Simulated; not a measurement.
# Polarisability and absorbance of two-dimensional MoI2O2 (model structure), part 2 of 2

A sheet has no bulk dielectric constant, so the results for MoI2O2 (model structure) are given per area. The cell was made here by substitution or stacking, whether or not such a phase is known.

DFT, PBE, plane-wave PAW, default files, scalar-relativistic, independent-particle optical response without local fields.

So far: Starting point; Relaxation.

### 3. Ground state and bands

First the ground state: is it a metal or has it a gap?

This step: DFT, PBE, plane-wave PAW, default files, scalar-relativistic, ground state.

The cell differs from the one that the last finished run ended in (c 34.355 → 20.480 Å).

Input file input.yaml:

```yaml
crystal:
  lattice:
    - [3.800933724, 0.0, 0.0]
    - [0.0, 3.8010304991, 0.0]
    - [0.0, 0.0, 20.48]
  atoms:
    - { symbol: I, position: [0.0, 0.0, 0.6337384332] }
    - { symbol: I, position: [0.0, 0.0, 0.3662615668] }
    - { symbol: Mo, position: [0.0, 0.0, 0.5] }
    - { symbol: O, position: [0.5, 0.0, 0.5] }
    - { symbol: O, position: [0.0, 0.5, 0.5] }
kpoints:
  mp_grid: { grid: [7, 7, 1] }
  band_path:
    path:
      - [0.0, 0.0, 0.0]
      - [0.5, 0.0, 0.0]
      - [0.5, 0.5, 0.0]
      - [0.0, 0.5, 0.0]
      - [0.0, 0.0, 0.0]
      - [0.5, 0.5, 0.0]
    npoints: 12
scf:
  occupations: { method: fermi_dirac, width: 0.05 }
  n_extra_bands: 9
hamiltonian:
  xc: pbe
  pseudopotentials: { kind: paw }
output:
  forces: true
  stress: true
  populations: true
  write_bands: true
```

Started as:

```
dft run input.yaml --threads 4 --pin off --max-ram 8192MiB --backend cpu --events-out ev --progress --plain --runs-dir out
```

Numbers of over 12 decimals in the logs are rounded to 6 here.

Output:

```text
Warning: 8 symmetry operations that the atoms keep within the bar at which the run's group was sought (crystal.symmetry.tolerance 1.0e-5, or twice it) were not taken beside the 8 unitary ones that the detection took (of a slab, those that keep its plane). If the more symmetric cell is meant, write the vectors of crystal.lattice to more decimals, or, with the positions in fractional coordinates, give it by lengths and [...]
[...]
Crystal: 5 atoms, lattice volume = 295.884 Å³
Basis set: ecut = 420 eV, 5813 PW (Γ), exchange–correlation on 54×54×288 points (8 copies of the dense FFT grid, shifted against one another)
Bands: 39, of which v1, the nominal top of the filled ones, is band 30 counted from 1 (29 counted from 0)
Symmetry: 8 space group operations
[...]
k-points: 16 of 49
[...]
SCF iter   1: F=—  HF=-21117.458488 eV  |F-HF|=—  |Δ(HF+E_count)|=         —  Δρ=6.47e-3  dr2=6.33e-1  ethr=1.77e-3  ⟨swp⟩=8.8  Hψ=3068  notcnv=0  defer=13
[...]
SCF iter   9: F=-21117.410402 eV  HF=-21117.410402 eV  |F-HF|=1.75e-8  |Δ(HF+E_count)|=   7.08e-7  Δρ=1.79e-6  dr2=1.01e-8  ethr=1.67e-10  ⟨swp⟩=14.9  Hψ=3241  notcnv=0
SCF 1 converged in 9 iterations: F = -21117.410402 eV  dr2 = 1.01e-8
[...]
NSCF: frozen V_eff on 61 k-points
SCF converged after 9 iterations
Free energy (F): -21117.410402 eV
[...]
Internal energy: -21117.395110 eV  (E = F + TS)
E sigma→0 (E₀):  -21117.402756 eV
Entropy (-TS):   -0.015292 eV (-3.058 meV/atom)
Fermi energy:    -0.333094 eV
[...]
--- Forces (eV/Å), atoms counted from 1 ---
  atom   1  I      0.00000000     0.00000000     0.00005149
  atom   2  I      0.00000000     0.00000000    -0.00005149
  atom   3  Mo    -0.00000000     0.00000000     0.00000000
  atom   4  O     -0.00000000     0.00000000     0.00000000
  atom   5  O      0.00000000     0.00000000     0.00000000
  max |Σ_I F_I| component: 1.58e-29 eV/Å
--- Stress (GPa, compression-positive) ---
        0.001566       0.000000       0.000000
        0.000000      -0.000758       0.000000
        0.000000       0.000000      -0.000262
  P = ⅓ Tr σ = 0.0002 GPa (0.002 kbar)
--- Band table (eV; the first three rows and the last of 16) ---
  k-point 0: bands = [... 26 lower, -2.0025, -1.9582, -1.1681, -0.6243, -0.6241, 0.1046, 0.1047, 1.5209, ... 5 higher]
  k-point 1: bands = [... 26 lower, -1.9736, -1.3617, -1.3026, -0.5909, -0.3197, -0.0783, 0.1478, 1.6592, ... 5 higher]
  k-point 2: bands = [... 26 lower, -2.2545, -1.9084, -1.8517, -0.4368, 0.2514, 0.8530, 0.9353, 1.8380, ... 5 higher]
  k-point 15: bands = [... 26 lower, -2.4084, -2.3257, -2.0500, -1.7676, 1.7560, 1.7768, 2.8789, 2.9658, ... 5 higher]
--- Löwdin populations: 5 sites ---
  site symbol       q [e]
     0      I     17.0185
     1      I     17.0185
     2     Mo     12.7831
     3      O      6.5073
     4      O      6.5073
  spilling = 0.002757 (of n_electrons = 60.000000)
```

Wall time 5.7 s (4 threads of Arm Neoverse V2, shared host); peak memory 0.79 GiB; 22 s of CPU time.

The column dr2 measures how far the density is from self-consistency, as an energy; F and HF (Harris–Foulkes) agree once it is small.

Numbers from this step:

- free energy: -21117.4104 eV
- Fermi energy: -0.3331 eV
- electrons: 60
- symmetry operations: 8
- gap on the path: 0 eV

There are states at the Fermi level within the smearing, so the occupations stay smeared and the carriers get a Drude term.

The electronic bands at the labelled points (eV, zero at the Fermi level; # counts the bands kept):

| point | #11 | #12 | #13 | #14 | #15 | #16 | #17 | #18 |
| --- | --- | --- | --- | --- | --- | --- | --- | --- |
| Γ | -1.67 | -1.62 | -0.83 | -0.29 | -0.29 | 0.44 | 0.44 | 1.85 |
| X | -2.52 | -1.55 | -1.51 | 0.04 | 0.69 | 2.20 | 2.27 | 2.33 |
| S | -2.06 | -2.06 | -1.75 | -1.35 | 2.23 | 2.23 | 3.36 | 3.38 |
| Y | -2.52 | -1.55 | -1.51 | 0.04 | 0.69 | 2.20 | 2.27 | 2.33 |
| Γ | -1.67 | -1.62 | -0.83 | -0.29 | -0.29 | 0.44 | 0.44 | 1.85 |
| S | -2.06 | -2.06 | -1.75 | -1.35 | 2.23 | 2.23 | 3.36 | 3.38 |

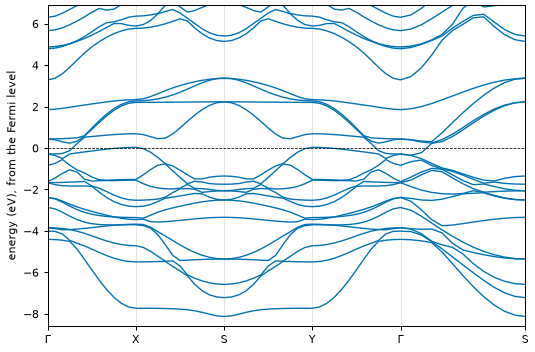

Electronic bands along the path.

### 4. Spectrum

With the density converged, the vertical transitions are summed over the zone.

This step: DFT, PBE, plane-wave PAW, default files, scalar-relativistic, independent-particle optical response without local fields.

input.yaml, the sections that differ from step 3:

```yaml
kpoints:
  mp_grid: { grid: [9, 9, 1] }
scf:
  occupations: { method: fermi_dirac, width: 0.1 }
output:
  optics:
    e_range: [0, 10]
    de: 0.05
    sigma: 0.1
    drude_damping: 0.05
    nscf_kmesh: { grid: [14, 14, 1] }
    bands: { spectra_wanted_up_to: 10 }
# crystal, hamiltonian: as in step 3
```

Output:

```text
[...]
Crystal: 5 atoms, lattice volume = 295.884 Å³
Basis set: ecut = 420 eV, 5813 PW (Γ)
Bands: 36, of which v1, the nominal top of the filled ones, is band 30 counted from 1 (29 counted from 0)
Symmetry: 8 space group operations
[...]
k-points: 25 of 81
[...]
SCF iter   1: F=—  HF=-21117.478936 eV  |F-HF|=—  |Δ(HF+E_count)|=         —  Δρ=5.20e-3  dr2=4.03e-1  ethr=1.77e-3  ⟨swp⟩=8.3  Hψ=4114  notcnv=0
[...]
SCF iter  12: F=-21117.449866 eV  HF=-21117.449866 eV  |F-HF|=1.09e-11  |Δ(HF+E_count)|=  4.73e-11  Δρ=2.76e-8  dr2=1.45e-12  ethr=1.00e-12  ⟨swp⟩=5.4  Hψ=2718  notcnv=0
SCF 1 converged in 12 iterations: F = -21117.449866 eV  dr2 = 1.45e-12
[...]
WARN: output.optics: on 3 of the rows wanted, those up to 10.000 eV, the energy-loss function is not bounded in the bands left out, and is left empty along some axis. In full: what the bands over the 77 summed would add to eps1, eps2 and the energy-loss function is held between a lower and an upper bound (10 Lanczos steps). eps1, eps2 and their loss function (loss_summed_bands) are given on every row as the summed ba [...]
SCF converged after 12 iterations
Free energy (F): -21117.449866 eV
[...]
Internal energy: -21117.403981 eV  (E = F + TS)
E sigma→0 (E₀):  -21117.426923 eV
Entropy (-TS):   -0.045884 eV (-9.177 meV/atom)
Fermi energy:    -0.374199 eV
[...]
--- Band table (eV; the first three rows and the last of 25) ---
  k-point 0: bands = [... 26 lower, -1.9829, -1.9597, -1.1254, -0.6353, -0.6351, 0.1088, 0.1090, 1.5392, ... 2 higher]
  k-point 1: bands = [... 26 lower, -1.9646, -1.4226, -1.0765, -0.6543, -0.5197, -0.0726, 0.1352, 1.6368, ... 2 higher]
  k-point 2: bands = [... 26 lower, -1.9571, -1.9181, -1.6091, -0.5159, 0.2048, 0.3764, 0.4217, 1.7787, ... 2 higher]
  k-point 24: bands = [... 26 lower, -2.4114, -2.3615, -2.0681, -1.7132, 1.8411, 1.8542, 2.9825, 3.0065, ... 2 higher]
```

Elapsed: 89 s, on 4 threads; peak memory 2.1 GiB.

Read-outs, printed or worked out from the files:

```
strongest absorbance peak                           : 1.312 eV
peak absorbance                                     : 30.03 %
bands summed                                        : 77
spectra valid up to                                 : 16.65 eV
program's estimate of the k-sum error in Im epsilon : 0.23 %
electrons in the f-sum                              : 29.80
```

The absorbance of the free sheet, E ∥ x or y has structure finer than the step of the table below, so its rows give means over 0.5 eV, whole bins alone (the curve runs from 0.3 to 10 eV). Peaks (eV: height): 1.30: 29.9, 8.30: 18.0.

The absorbance of the free sheet, E ∥ x or y by photon energy; means over each step:

| photon energy (eV) | absorbance of the free sheet, E ∥ x or y (%) |
| --- | --- |
| 1.0 | 4.35 |
| 1.5 | 18.3 |
| 2.0 | 4.53 |
| 2.5 | 3.33 |
| 3.0 | 3.13 |
| 3.5 | 3.41 |
| 4.0 | 4.03 |
| 4.5 | 5.18 |
| 5.0 | 2.93 |
| 5.5 | 4.41 |
| 6.0 | 4.97 |
| 6.5 | 4.14 |
| 7.0 | 5.66 |
| 7.5 | 10.1 |
| 8.0 | 15.7 |
| 8.5 | 16.7 |
| 9.0 | 15.5 |
| 9.5 | 16.6 |

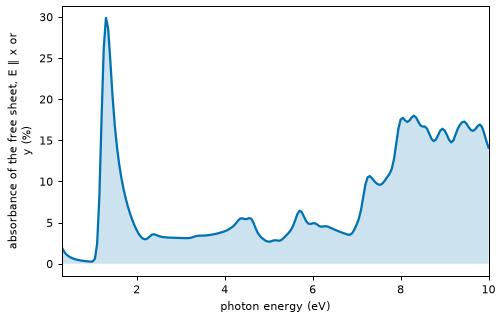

Absorbance of the free sheet, E ∥ x or y against photon energy.

The Im polarisability per area, E ∥ x or y has structure finer than the step of the table below, so its rows give means over 0.5 eV, whole bins alone (the curve runs from 0.3 to 10 eV). Peaks (eV: height): 1.30: 54.2.

The Im polarisability per area, E ∥ x or y by photon energy; means over each step:

| photon energy (eV) | Im polarisability per area, E ∥ x or y (Å) |
| --- | --- |
| 1.0 | 7.22 |
| 1.5 | 26.9 |
| 2.0 | 3.88 |
| 2.5 | 2.18 |
| 3.0 | 1.70 |
| 3.5 | 1.59 |
| 4.0 | 1.65 |
| 4.5 | 1.91 |
| 5.0 | 0.950 |
| 5.5 | 1.31 |
| 6.0 | 1.38 |
| 6.5 | 1.05 |
| 7.0 | 1.35 |
| 7.5 | 2.38 |
| 8.0 | 3.71 |
| 8.5 | 3.75 |
| 9.0 | 3.24 |
| 9.5 | 3.33 |

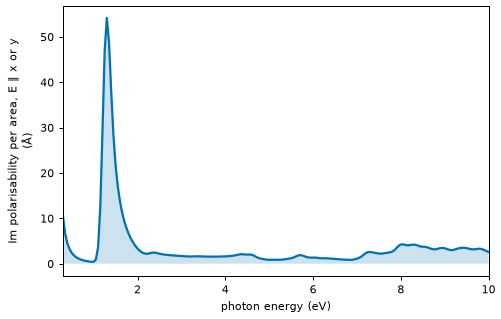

Im polarisability per area, E ∥ x or y, plotted against photon energy.

Table of Re polarisability per area, E ∥ x or y by photon energy:

```csv
photon energy (eV),"Re polarisability per area, E ∥ x or y (Å)"
0.5,-5.90
1.0,18.0
1.5,-17.5
2.0,-6.95
2.5,-2.41
3.0,-0.900
3.5,-0.0896
4.0,0.461
4.5,0.200
5.0,0.415
5.5,1.35
6.0,0.882
6.5,1.16
7.0,2.44
7.5,1.93
8.0,2.13
8.5,0.262
9.0,-0.164
9.5,-0.587
10.0,-1.30
```

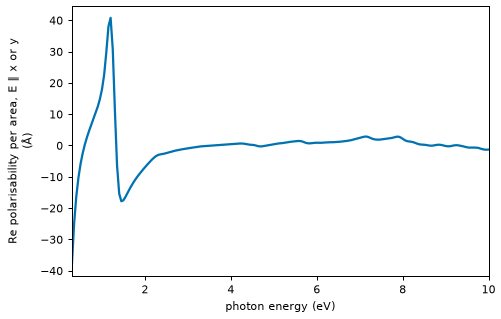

Re polarisability per area, E ∥ x or y, plotted against photon energy.

### 5. Summary of results

| Quantity | Value |
| --- | --- |
| gap on the path | 0 eV |
| strongest absorbance peak | 1.31 eV |
| peak absorbance | 30.0 % |

In words: At this level (PBE, independent particles) the MoI2O2 sheet is metallic or nearly so and absorbs 3.1 % of green light at normal incidence. In the base run the highest peak of the absorbance, the carriers’ rise at the lowest energies apart, is 30.0 % of normally incident light, at 1.31 eV (E ∥ x, up to 10 eV). The carriers' damping of 0.05 eV is typed, not computed; it shapes the response at the lowest energies. The run has no spin polarisation; magnetic order or correlation, untested here, could change the spectrum. Spin-orbit coupling is left out although heavy atoms are present. In the base run the cell is 20.5 Å high, and the in-plane polarisability is (ε − 1) times that height over 4π; a run in another cell uses its own height. The Fermi-Dirac width of 0.1 eV acts as an electron temperature of 1200 K in the carriers' term.

[Logs are printed without paths, hosts, clocks, repeated set-up lines and the standing remarks that a program may print on its own settings, such as how far it seeks lower states.]

[Hosts, paths, dates, database ids (printed as entryN), source tags and the programs' standing remarks are cut or masked in the printed files.]
